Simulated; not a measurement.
# Phonons of BN (F-43m) against volume, part 2 of 2

Aim: how do the optical modes of BN (F-43m) move with volume?

DFT LDA, scalar-relativistic, plane waves, PAW; PAW set soft_1.

So far, mean static dielectric tensor (ions relaxed, fixed cell): step 5 (modes at rest) 6.74.

### 7. Zone-centre modes of the member: 1.06 times the volume at rest

The zone-centre modes follow for 1.06 times the volume at rest, with the response to a field.

Input file input.yaml:

```yaml
crystal:
  lattice:
    - [0.0, 1.8250308013, 1.8250308013]
    - [1.8250308013, 0.0, 1.8250308013]
    - [1.8250308013, 1.8250308013, 0.0]
  atoms:
    - { symbol: B, position: [0.0, 0.0, 0.0] }
    - { symbol: "N", position: [0.25, 0.25, 0.25] }
kpoints:
  mp_grid: { grid: [12, 12, 12] }
hamiltonian:
  xc: lda
  pseudopotentials: { kind: paw, paw: { folder: soft_1 }, xc_functional: pbe }
scf:
  occupations: { method: fixed }
output:
  eigenvalues: true
phonons:
  method: dfpt
  dielectric: true
  rigid_motions: translations
```

On the command line:

```console
dft run input.yaml --threads 4 --pin off --max-ram 10240MiB --backend cpu --events-out ev --progress --plain --runs-dir out
```

Numbers of over 12 decimals in the logs are rounded to 6 here.

What it wrote:

```text
[...]
Crystal: 2 atoms, lattice volume = 12.157 Å³
Basis set: ecut = 420 eV, 259 PW (Γ), exchange–correlation on 36×36×36 points (8 copies of the dense FFT grid, shifted against one another)
Bands: 8, of which v1, the nominal top of the filled ones, is band 4 counted from 1 (3 counted from 0)
Symmetry: 24 space group operations
k-points: 280 of 1728 (irreducible under 4 space group operations, time reversal used)
[...]
SCF iter   1: F=—  HF=-527.107452 eV  |F-HF|=—  |Δ(HF+E_count)|=         —  Δρ=1.37e-1  dr2=1.86e0  ethr=3.10e-3  ⟨swp⟩=3.9  Hψ=12638  notcnv=0  defer=480
[...]
SCF iter   8: F=-526.423952 eV  HF=-526.423952 eV  |F-HF|=0.00e0  |Δ(HF+E_count)|=  1.08e-11  Δρ=6.42e-8  dr2=2.58e-13  ethr=1.00e-12  ⟨swp⟩=3.8  Hψ=8792  notcnv=0
SCF 1 converged in 8 iterations: F = -526.423952 eV  dr2 = 2.58e-13
[...]
SCF converged after 8 iterations
Free energy (F): -526.423952 eV
[...]
Internal energy: -526.423952 eV  (E = F + TS)
E sigma→0 (E₀):  -526.423952 eV
Fermi energy:    10.453453 eV
[...]
--- Band table (eV; the first three rows and the last of 280) ---
[...]
ASR residual: 4.867e-6 → 0.000e0 eV/Å²; symmetrization residual: 2.016e-7 eV/Å²
  ASR residual per site (eV/Å²): 1.81e-6 4.87e-6
  Γ frequencies (cm⁻¹): 0.00 0.00 0.00 991.66 991.66 991.66
  ε∞ (high-frequency dielectric tensor):
        4.623219     0.000000     0.000000
       -0.000000     4.623219     0.000000
        0.000000     0.000000     4.623219
  ε⁰ (static dielectric tensor: ions relaxed, cell fixed):
        7.071481     0.000000     0.000000
       -0.000000     7.071481     0.000000
        0.000000     0.000000     7.071481
  ε⁰ − ε∞ (ionic part):
        2.448262     0.000000     0.000000
        0.000000     2.448262     0.000000
        0.000000     0.000000     2.448262
[...]
Born effective charges Z* (e; rows j = field, columns β = displacement):
    site 0:
         1.90507   -0.00000    0.00000
         0.00000    1.90507   -0.00000
        -0.00000   -0.00000    1.90507
    site 1:
        -1.90507    0.00000   -0.00000
        -0.00000   -1.90507    0.00000
         0.00000    0.00000   -1.90507
  Z* charge neutrality: 4.481e-7 e pre-enforcement
[...]
optical modes at Γ without the LO–TO term, one row a degenerate level:
      ω (cm⁻¹)  modes    IR ((D/Å)²/amu)
        991.66      3            41.1703
  optical modes at Γ + LO–TO along q̂ = [1.0000, 0.0000, 0.0000]:
      ω (cm⁻¹)  modes    IR ((D/Å)²/amu)
        991.66      2            27.4469
       1226.44      1            13.7234
  optical modes at Γ + LO–TO along q̂ = [0.0000, 1.0000, 0.0000]:
      ω (cm⁻¹)  modes    IR ((D/Å)²/amu)
        991.66      2            27.4469
       1226.44      1            13.7234
  optical modes at Γ + LO–TO along q̂ = [0.0000, 0.0000, 1.0000]:
      ω (cm⁻¹)  modes    IR ((D/Å)²/amu)
        991.66      2            27.4469
       1226.44      1            13.7234
```

It took 3.1 s on 4 threads of Arm Neoverse V2, shared host; peak memory 0.35 GiB.

This step gave:

```yaml
sum_rule_residual_before_enforcement: 4.87e-6 eV/Å²
miss_of_the_charge_sum_rule: 4.48e-7 e
highest_optical_mode_at_the_zone_centre_no_lo_to_term: 991.7 cm⁻¹
lowest_optical_zone_centre_mode: 991.7 cm⁻¹
mean_high_frequency_dielectric_constant: 4.623
largest_born_charge_third_of_the_trace: 1.905 e
mean_static_dielectric_constant: 7.072
top_of_the_zone_centre_spectrum_with_the_field: 1226 cm⁻¹
```

Without the LO-TO term. Patterns of degenerate modes are one choice out of their space. Modes at Γ, with each element's share of the kinetic energy:

| mode | frequency (cm⁻¹) | symmetry | B % | N % |
| --- | --- | --- | --- | --- |
| 1 | 0.0 | acoustic | 44 | 56 |
| 2 | 0.0 | acoustic | 44 | 56 |
| 3 | 0.0 | acoustic | 44 | 56 |
| 4 | 991.7 | T2 | 56 | 44 |
| 5 | 991.7 | T2 | 56 | 44 |
| 6 | 991.7 | T2 | 56 | 44 |

Transverse modes. Lines of the infrared spectrum (strongest = 100):

| position (cm⁻¹) | label | relative intensity |
| --- | --- | --- |
| 992 | T2 | 100 |

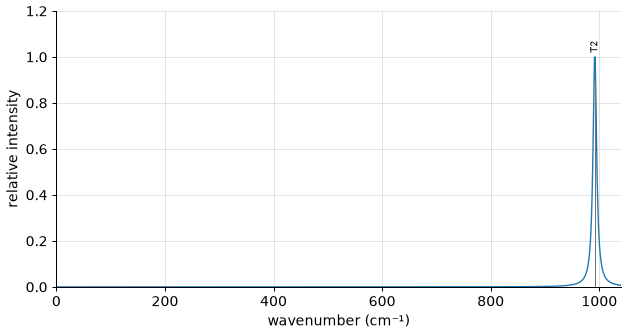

The infrared spectrum, broadened with Lorentzians of width 8 cm⁻¹; bars mark the lines.

The optical mode without the LO-TO term lies at 991.7 cm⁻¹.

Between step 5 and this run (volume ratio 1.06) the value for the mean static dielectric tensor (ions relaxed, fixed cell) moves from 6.74 to 7.07 (+5 %).

### 8. Ground state of a member: 0.9 times the volume at rest

The cell is set to 0.9 times the volume at rest; symmetry leaves nothing else free, so this is a single point.

input.yaml, the sections that differ from step 7:

```yaml
crystal:
  lattice:
    - [0.0, 1.7281538898, 1.7281538898]
    - [1.7281538898, 0.0, 1.7281538898]
    - [1.7281538898, 1.7281538898, 0.0]
  atoms:
    - { symbol: B, position: [0.0, 0.0, 0.0] }
    - { symbol: "N", position: [0.25, 0.25, 0.25] }
output:
  forces: true
  stress: true
  eigenvalues: true
# kpoints, hamiltonian, scf: as in step 7
# phonons: removed
```

What it wrote:

```text
[...]
Crystal: 2 atoms, lattice volume = 10.322 Å³
Basis set: ecut = 420 eV, 181 PW (Γ)
Bands: 8, of which v1, the nominal top of the filled ones, is band 4 counted from 1 (3 counted from 0)
Symmetry: 24 space group operations
[...]
k-points: 72 of 1728 (time reversal used)
[...]
Free energy (F): -526.302212 eV
[...]
Internal energy: -526.302212 eV  (E = F + TS)
E sigma→0 (E₀):  -526.302212 eV
Fermi energy:    13.198678 eV
[...]
--- Stress (GPa, compression-positive) ---
       51.203278       0.000000      -0.000000
        0.000000      51.203278       0.000000
       -0.000000       0.000000      51.203278
  P = ⅓ Tr σ = 51.2033 GPa (512.033 kbar)
--- Band table (eV; the first three rows and the last of 72) ---
[...]
[key lines of the parts left out:]
SCF converged after 7 iterations
```

Run time: 0.34 s. Hardware: 4 threads; peak memory 0.23 GiB; 0.93 s of CPU time.

Numbers from this step:

- pressure: 51.20 GPa
- gap on the k-mesh: 4.509 eV
- volume per atom: 5.161 Å³

The forces vanish by symmetry, at a pressure of 51.20 GPa.

### 9. Zone-centre modes of the member: 0.9 times the volume at rest

The zone-centre modes follow for 0.9 times the volume at rest, with the response to a field.

Edit input.yaml of step 8 so:

```diff
@@ -16,4 +16,6 @@
 output:
-  forces: true
-  stress: true
   eigenvalues: true
+phonons:
+  method: dfpt
+  dielectric: true
+  rigid_motions: translations
```

What it wrote:

```text
[...]
Crystal: 2 atoms, lattice volume = 10.322 Å³
Basis set: ecut = 420 eV, 181 PW (Γ), exchange–correlation on 36×36×36 points (8 copies of the dense FFT grid, shifted against one another)
Bands: 8, of which v1, the nominal top of the filled ones, is band 4 counted from 1 (3 counted from 0)
Symmetry: 24 space group operations
k-points: 280 of 1728 (irreducible under 4 space group operations, time reversal used)
[...]
optical modes at Γ + LO–TO along q̂ = [1.0000, 0.0000, 0.0000]:
      ω (cm⁻¹)  modes    IR ((D/Å)²/amu)
[...]
optical modes at Γ + LO–TO along q̂ = [0.0000, 1.0000, 0.0000]:
      ω (cm⁻¹)  modes    IR ((D/Å)²/amu)
       1212.60      2            25.2260
       1432.27      1            12.6130
  optical modes at Γ + LO–TO along q̂ = [0.0000, 0.0000, 1.0000]:
      ω (cm⁻¹)  modes    IR ((D/Å)²/amu)
       1212.60      2            25.2260
       1432.27      1            12.6130
[key lines of the parts left out:]
SCF converged after 8 iterations
Free energy (F): -526.302212 eV
Fermi energy:    13.198679 eV
```

Elapsed: 3.4 s, on 4 threads; peak memory 0.33 GiB.

This step gave:

```yaml
sum_rule_residual_before_enforcement: 1.19e-4 eV/Å²
miss_of_the_charge_sum_rule: 3.23e-6 e
highest_optical_mode_at_the_zone_centre_no_lo_to_term: 1213 cm⁻¹
lowest_optical_zone_centre_mode: 1213 cm⁻¹
mean_high_frequency_dielectric_constant: 4.486
largest_born_charge_third_of_the_trace: 1.826 e
mean_static_dielectric_constant: 6.258
top_of_the_zone_centre_spectrum_with_the_field: 1432 cm⁻¹
```

Without the LO-TO term. Patterns of degenerate modes are one choice out of their space. The modes at Γ (shares of kinetic energy by element, %):

| mode | frequency (cm⁻¹) | symmetry | B % | N % |
| --- | --- | --- | --- | --- |
| 1 | 0.0 | acoustic | 44 | 56 |
| 2 | 0.0 | acoustic | 44 | 56 |
| 3 | 0.0 | acoustic | 44 | 56 |
| 4 | 1212.6 | T2 | 56 | 44 |
| 5 | 1212.6 | T2 | 56 | 44 |
| 6 | 1212.6 | T2 | 56 | 44 |

Transverse modes. Lines of the infrared spectrum (strongest = 100):

| position (cm⁻¹) | label | relative intensity |
| --- | --- | --- |
| 1213 | T2 | 100 |

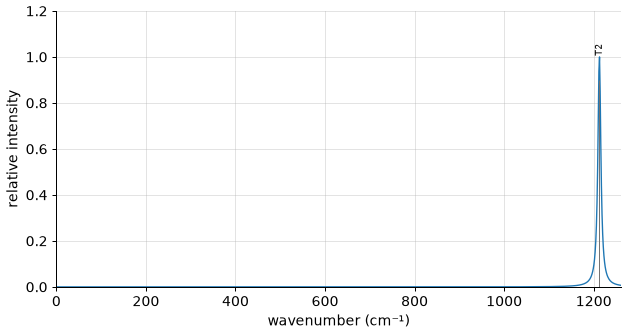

The infrared spectrum, broadened with Lorentzians of width 8 cm⁻¹; bars mark the lines.

The optical mode without the LO-TO term lies at 1212.6 cm⁻¹.

Between step 5 and this run (volume ratio 0.9) the value for the mean static dielectric tensor (ions relaxed, fixed cell) moves from 6.74 to 6.26 (-7 %).

### 10. The series together

The members are set side by side, also those not shown above.

Each row is one cell with its response, relaxed at fixed volume as far as symmetry leaves anything free; energies are extrapolated to zero smearing, and E0 is that at rest; shape and atoms are relaxed in each cell where symmetry leaves them free. State of the crystal along the series:

| volume ratio | V (Å³/atom) | pressure (GPa) | E - E0 (meV/atom) | gap on mesh (eV) | ε∞ | ε0 | largest Born charge in size, a third of the trace (e) | top mode with the field, highest of q along x, y and z (cm⁻¹) |
| --- | --- | --- | --- | --- | --- | --- | --- | --- |
| 0.9 | 5.161 | 51.2 | 84.48 | 4.509 | 4.486 | 6.258 | 1.826 | 1432 |
| 0.92 | 5.276 | 38.94 | 52.27 | 4.484 | 4.5 | 6.35 | 1.837 | 1403 |
| 0.94 | 5.391 | 27.79 | 28.43 | 4.46 | 4.516 | 6.444 | 1.847 | 1375 |
| 0.96 | 5.505 | 17.64 | 12.22 | 4.435 | 4.532 | 6.541 | 1.858 | 1348 |
| 0.98 | 5.62 | 8.406 | 2.936 | 4.413 | 4.549 | 6.641 | 1.868 | 1322 |
| 0.99 | 5.677 | 4.102 | 0.7204 | 4.401 | 4.557 | 6.692 | 1.873 | 1309 |
| 1 | 5.735 | -0.007875 | 0 | 4.389 | 4.566 | 6.744 | 1.877 | 1296 |
| 1.02 | 5.849 | -7.674 | 2.757 | 4.367 | 4.584 | 6.85 | 1.887 | 1272 |
| 1.04 | 5.964 | -14.67 | 10.85 | 4.344 | 4.603 | 6.959 | 1.896 | 1249 |
| 1.06 | 6.079 | -21.03 | 23.61 | 4.32 | 4.623 | 7.072 | 1.905 | 1226 |

Without the LO-TO term; each mode is tracked from rest by its pattern, and modes that stay within 0.3 cm⁻¹ of each other stand once; shape and atoms are relaxed in each cell where symmetry leaves them free. Optical modes along the series:

| V (Å³/atom) | mode 4 T2 (cm⁻¹) |
| --- | --- |
| 5.161 | 1213 |
| 5.276 | 1181 |
| 5.391 | 1151 |
| 5.505 | 1122 |
| 5.62 | 1094 |
| 5.677 | 1080 |
| 5.735 | 1067 |
| 5.849 | 1041 |
| 5.964 | 1016 |
| 6.079 | 991.7 |

From cubic fits (parabolas where under five rows exist) of ln ω and P against ln V through the rows within about 4 % of rest: γ = −d ln ω / d ln V and dω/dP = γ ω / B. Slopes at rest:

| mode | fitted frequency at rest (cm⁻¹) | Grüneisen parameter γ | dω/dP (cm⁻¹/GPa) |
| --- | --- | --- | --- |
| mode 4 T2 | 1067 | 1.24 | 3.29 |
| longitudinal mode | 1296 | 0.95 | 3.07 |

### 11. What came out

| Item | Value |
| --- | --- |
| members | 10 |
| highest optical mode at the zone centre (no LO-TO term), at rest | 1067 cm⁻¹ |
| bulk modulus at rest | 401 GPa |
| mode 4 T2, γ | 1.24 |
| longitudinal mode, γ | 0.95 |

The series spans -21.0 to 51.2 GPa, and the slope at rest gives a bulk modulus of 401 GPa. The transverse optical mode has γ = 1.24 and moves by 3.3 cm⁻¹ for each GPa, the longitudinal one has γ = 0.95 and moves by 3.1. ε∞ is 4.57 at rest, with d ln ε∞ / d ln V = 0.20. One k mesh and one cutoff serve the ground states and modes of all volumes; the field response picks its own mesh. These are harmonic frequencies at zero temperature: anharmonic shifts, linewidths and thermal expansion are left out. The PAW files were made for PBE; the program adapts parts of them to the functional of the run, but their partial waves stay those of PBE, an approximation that was not tested in this session. Only the zone centre was solved, so an instability at another wavevector cannot show here.

[Logs are printed without paths, hosts, clocks, repeated set-up lines and the standing remarks that a program may print on its own settings, such as how far it seeks lower states.]

[Hosts, paths, dates, database ids (printed as entryN), source tags and the programs' standing remarks are cut or masked in the printed files.]
